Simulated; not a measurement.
# Run report: C3H5ClOSi (charge +1), single-point calculation

- system: C3H5ClOSi, charge +1, multiplicity 2
- method: UKS r2SCANh-d3bjatm/cc-pVDZ

The geometry comes from this level: PBE0-D4/def2-TZVP.

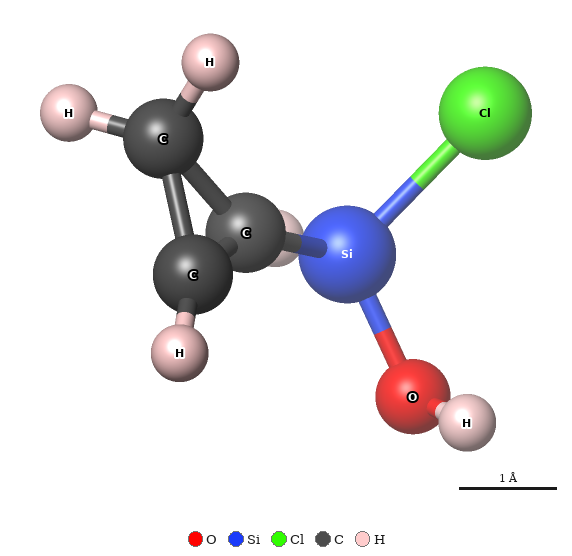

Figure 1. The input geometry (ball-and-stick view, seen at a tilt). Bond lengths as drawn: Cl–Si 2.06 Å, C–C 1.30 to 1.52 Å, C–H 1.08 to 1.09 Å, C–Si 1.82 Å, H–O 0.96 Å, H–Si 1.47 Å and O–Si 1.63 Å.

## Summary

| quantity | value |
| --- | --- |
| outcome | converged |
| total energy | −25625.9771 eV |
| mean-field energy | −25625.8919 eV |
| dispersion energy | −0.0852 eV |
| ⟨S²⟩ | 0.755 |
| SCF solution under orbital rotations | stable |
| hardware | 4 threads of Arm Neoverse V1, 23 GiB of memory available, shared host |
| wall time | 18 s (CPU time 67 s) |
| peak memory | 0.52 GiB |

## Input file
```yaml
crystal:
  periodic: [false, false, false]
  atoms:
    - {symbol: O, position_ang: [-0.122241, -2.088505, -1.458567]}
    - {symbol: Si, position_ang: [0.812493, -1.003074, -0.678197]}
    - {symbol: Cl, position_ang: [1.828300, -1.890377, 0.875077]}
    - {symbol: C, position_ang: [-0.148586, 0.359587, 0.057836]}
    - {symbol: C, position_ang: [-1.266969, 0.974591, 0.290965]}
    - {symbol: C, position_ang: [-0.091953, 1.612925, 0.920087]}
    - {symbol: H, position_ang: [-0.803891, -2.541990, -0.959906]}
    - {symbol: H, position_ang: [1.799151, -0.521579, -1.660501]}
    - {symbol: H, position_ang: [-2.334581, 1.008149, 0.149273]}
    - {symbol: H, position_ang: [0.320424, 2.525985, 0.493174]}
    - {symbol: H, position_ang: [0.073252, 1.507288, 1.991458]}
basis:
  gaussian: {orbitals: cc-pVDZ}
total_charge: 1
magnetization: {spin_polarized: true, initial_magnetization: 1}
hamiltonian: {xc: {name: r2SCANh}, dispersion: d3bjatm}
```

Launch command:
```bash
dft run in.yaml --threads 4 --pin off --events-out ev --progress --plain --max-ram 10444MiB
```

## Output
```
Functional definition: r2SCANh
  name "r2SCANh"
  cite "Bursch, Neugebauer, Ehlert & Grimme, J. Chem. Phys. 156, 134105 (2022) doi:10.1063/5.0086040"
  cite "Furness, Kaplan, Ning, Perdew & Sun, J. Phys. Chem. Lett. 11, 8208 (2020) doi:10.1021/acs.jpclett.0c02405"
  cite "Furness, Kaplan, Ning, Perdew & Sun, J. Phys. Chem. Lett. 11, 9248 (2020) doi:10.1021/acs.jpclett.0c03077"
  parent r2scan
  parameter a = 0.1
  parameter k0 = 0.174
  parameter k1 = 0.065
  parameter a1 = 4.9479
  exchange = (1 - a)*r2scan_x(k0 = k0, k1 = k1, a1 = a1) + a*exact_x
  correlation = r2scan_c
1117 factors; integrals over basis functions are off by at most 1.1e-3 eV
mean field evaluation 1: about -25608.0195 eV, gradient 5.9e1 eV
mean field evaluation 2: about -25557.9130 eV, gradient 1.2e2 eV
mean field evaluation 4: about -25620.1795 eV, gradient 2.5e1 eV
mean field evaluation 8: about -25625.7752 eV, gradient 5.9e-1 eV
mean field evaluation 16: about -25625.8918 eV, gradient 3.1e-2 eV
mean field evaluation 32: about -25625.8919 eV, gradient 3.6e-5 eV
mean field evaluation 64: about -25624.9888 eV, gradient 4.2e0 eV
mean field -25625.89186863 eV, -941.7341563187 hartree, gradient 1.5e-5 eV, S^2 0.754519; 9 other end points of the search recorded, 0 dependent functions left out
reference -25625.89187895 eV, -941.7341566981 hartree; 31, 30 occupied and 86, 87 virtual orbitals, 1117 factors
Total energy: -25625.97710460 eV, -941.7372886828 hartree
```
